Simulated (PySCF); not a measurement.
# [CH3]− (SMILES [CH3-]): wB97X-V/SBKJC (core potential)

Aim: the vertical ionisation energy of [CH3]− at wB97X-V/SBKJC (core potential), from 2 runs. Input form: a Python script.

The calculation is run with PySCF 2.14.0.

## (1) Starting point

[CH3]−: 4 atoms, total charge -1, spin state singlet. SMILES: `[CH3-]`. The shape is that of a GFN2-xTB optimisation.

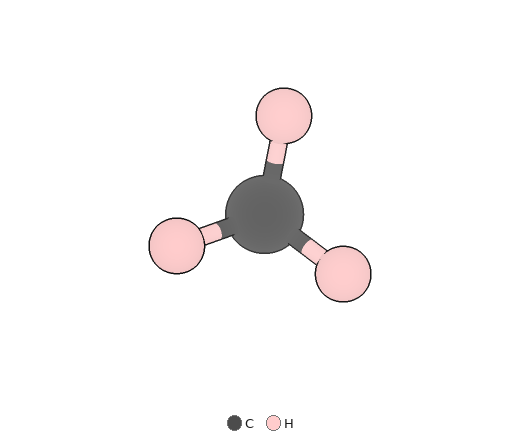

The structure, seen from a chosen angle (carbon dark grey, hydrogen pink).

## (2) A single-point energy at wB97X-V/SBKJC (core potential)

input.py reads:

```python
from pyscf import gto, dft

mol = gto.M(
    atom='C -0.165700 -0.175660 0.295830; H 0.142150 0.916260 0.459990; H -0.786170 -0.102480 -0.665750; H 0.809720 -0.638120 -0.090080',
    max_memory=1860,
    basis='sbkjc',
    spin=0,
    charge=-1,
    ecp={'C': 'sbkjc'},
    verbose=3,
)

ks = dft.RKS(mol)
ks.xc = 'wb97x-v'
ks.nlcgrids.level = 1
ks.conv_tol = 1e-10
ks.grids.level = 5
ks.kernel()
if not ks.converged:
    ks = ks.newton().run(ks.mo_coeff, ks.mo_occ)

e_final = ks.e_tot
print('E(%s) = %.9f' % ('WB97X-V', e_final))
```

The run is started by

```sh
OMP_NUM_THREADS=1 python input.py
```

The program printed:

```text
converged SCF energy = -7.31997054500784
E(WB97X-V) = -7.319970545
```

It took 7.2 s on 1 thread of Arm Neoverse V1, shared host; peak memory 0.16 GiB.

## (3) Doublet neutral CH3

job.py reads:

```python
from pyscf import gto, dft

mol = gto.Mole()
mol.atom = '''
C       -0.165700      -0.175660       0.295830
H        0.142150       0.916260       0.459990
H       -0.786170      -0.102480      -0.665750
H        0.809720      -0.638120      -0.090080
'''
mol.basis = 'sbkjc'
mol.spin = 1
mol.verbose = 4
mol.max_memory = 1860
mol.charge = 0
mol.ecp = {'C': 'sbkjc'}
mol.build()

mf = dft.UKS(mol)
mf.xc = 'wb97x-v'
mf.grids.level = 5
mf.nlcgrids.level = 1
mf.conv_tol = 1e-10
mf.kernel()
if not mf.converged:
    mf = mf.newton().run(mf.mo_coeff, mf.mo_occ)

e_tot = mf.e_tot
print('E(%s) = %.9f' % ('WB97X-V', e_tot))
```

The run is started by

```sh
OMP_NUM_THREADS=1 python job.py
```

The program printed:

```text
PySCF version 2.14.0

[INPUT] num. atoms = 4
[INPUT] num. electrons = 7
[INPUT] charge = 0
[INPUT] spin (= nelec alpha-beta = 2S) = 1
[INPUT] symmetry False subgroup None
[INPUT] Mole.unit = angstrom
[INPUT] Symbol           X                Y                Z      unit          X                Y                Z       unit  Magmom
[INPUT]  1 C     -0.165700000000  -0.175660000000   0.295830000000 AA   -0.313127618840  -0.331949291041   0.559037679430 Bohr   0.0
[INPUT]  2 H      0.142150000000   0.916260000000   0.459990000000 AA    0.268624568607   1.731480458894   0.869255120039 Bohr   0.0
[INPUT]  3 H     -0.786170000000  -0.102480000000  -0.665750000000 AA   -1.485645987349  -0.193659133245  -1.258085167429 Bohr   0.0
[INPUT]  4 H      0.809720000000  -0.638120000000  -0.090080000000 AA    1.530149037583  -1.205872034607  -0.170226529301 Bohr   0.0

nuclear repulsion = 6.43110586140929
number of shells = 10
number of NR pGTOs = 25
number of NR cGTOs = 14
basis = sbkjc
ecp = {'C': 'sbkjc'}

******** <class 'pyscf.dft.uks.UKS'> ********
method = UKS
initial guess = minao
damping factor = 0
level_shift factor = 0
DIIS = <class 'pyscf.scf.diis.CDIIS'>
diis_start_cycle = 1
diis_space = 8
diis_damp = 0
SCF conv_tol = 1e-10
SCF conv_tol_grad = None
SCF max_cycles = 50
direct_scf = True
direct_scf_tol = 1e-13
number electrons alpha = 4  beta = 3
XC library pyscf.dft.libxc version 7.0.0
    S. Lehtola, C. Steigemann, M. J.T. Oliveira, and M. A.L. Marques.,  SoftwareX 7, 1–5 (2018)
XC functionals = wb97x-v
    N. Mardirossian and M. Head-Gordon.,  Phys. Chem. Chem. Phys. 16, 9904-9924 (2014)
radial grids:
    Treutler-Ahlrichs [JCP 102, 346 (1995); DOI:10.1063/1.469408] (M4) radial grids

becke partition: Becke, JCP 88, 2547 (1988); DOI:10.1063/1.454033
pruning grids: <function nwchem_prune>
grids dens level: 5
symmetrized grids: False
atomic radii adjust function: <function treutler_atomic_radii_adjust>
** Following is NLC and NLC Grids **
NLC functional = wb97x-v
radial grids:
    Treutler-Ahlrichs [JCP 102, 346 (1995); DOI:10.1063/1.469408] (M4) radial grids

becke partition: Becke, JCP 88, 2547 (1988); DOI:10.1063/1.454033
pruning grids: <function nwchem_prune>
grids dens level: 1
symmetrized grids: False
atomic radii adjust function: <function treutler_atomic_radii_adjust>
small_rho_cutoff = 0
Set gradient conv threshold to 1e-05
tot grids = 113600
tot grids = 12600
init E= -6.54203320745991
[... the frontier-level lines of each cycle are left out ...]


cycle= 1 E= -7.27846306631458  delta_E= -0.736  |g|= 0.236  |ddm|= 1.41
cycle= 2 E= -7.31205273522021  delta_E= -0.0336  |g|= 0.137  |ddm|= 0.402
cycle= 3 E= -7.32381731922496  delta_E= -0.0118  |g|= 0.0141  |ddm|= 0.134
cycle= 4 E= -7.32417017854657  delta_E= -0.000353  |g|= 0.00379  |ddm|= 0.0373
cycle= 5 E= -7.32420069917351  delta_E= -3.05e-05  |g|= 0.0012  |ddm|= 0.011
cycle= 6 E= -7.32420398746479  delta_E= -3.29e-06  |g|= 0.000181  |ddm|= 0.00439
cycle= 7 E= -7.32420405413269  delta_E= -6.67e-08  |g|= 1.86e-05  |ddm|= 0.000673
cycle= 8 E= -7.32420405475519  delta_E= -6.22e-10  |g|= 1.88e-06  |ddm|= 0.00013
cycle= 9 E= -7.3242040547611  delta_E= -5.91e-12  |g|= 1.96e-07  |ddm|= 1.63e-05
Extra cycle  E= -7.32420405476114  delta_E= -4.26e-14  |g|= 6.67e-08  |ddm|= 8.92e-07
converged SCF energy = -7.32420405476114  <S^2> = 0.7523323  2S+1 = 2.0023309
E(WB97X-V) = -7.324204055
```

Run time: 8.7 s. Hardware: 1 thread of Arm Neoverse V1, shared host; peak memory 0.18 GiB.

## (4) Outcome

At wB97X-V/SBKJC (core potential):

| quantity | value |
| --- | --- |
| singlet [CH3]−: total energy | -7.31997 Eh |
| singlet [CH3]−: HOMO energy | 0.50 eV |
| singlet [CH3]−: LUMO energy | 14.52 eV |
| singlet [CH3]−: HOMO–LUMO gap (to an unbound level, set by the basis) | 14.02 eV |
| doublet neutral CH3: total energy | -7.32420 Eh |
| doublet neutral CH3: dipole moment | 1.14 D |
| doublet neutral CH3: HOMO energy (highest over α and β) | -10.42 eV |
| doublet neutral CH3: LUMO energy (lowest over α and β) | -0.28 eV |
| doublet neutral CH3: ⟨S²⟩ | 0.752 |
| vertical ionisation energy (to the doublet neutral) | -0.115 eV |

What this shows: The species is unbound against losing an electron at this level, by 0.12 eV (−11.1 kJ/mol); missing correlation or diffuse functions can give that sign where the real anion is bound. Mulliken charges (singlet [CH3]−) run from -1.01 on C1 to +0.00 on H2; they depend strongly on the basis. The HOMO (singlet [CH3]−) lies at positive energy, 0.50 eV; only total energies tell whether the electron is bound. Mulliken charges (doublet neutral CH3) run from -0.41 on C1 to +0.14 on H2; they depend strongly on the basis.
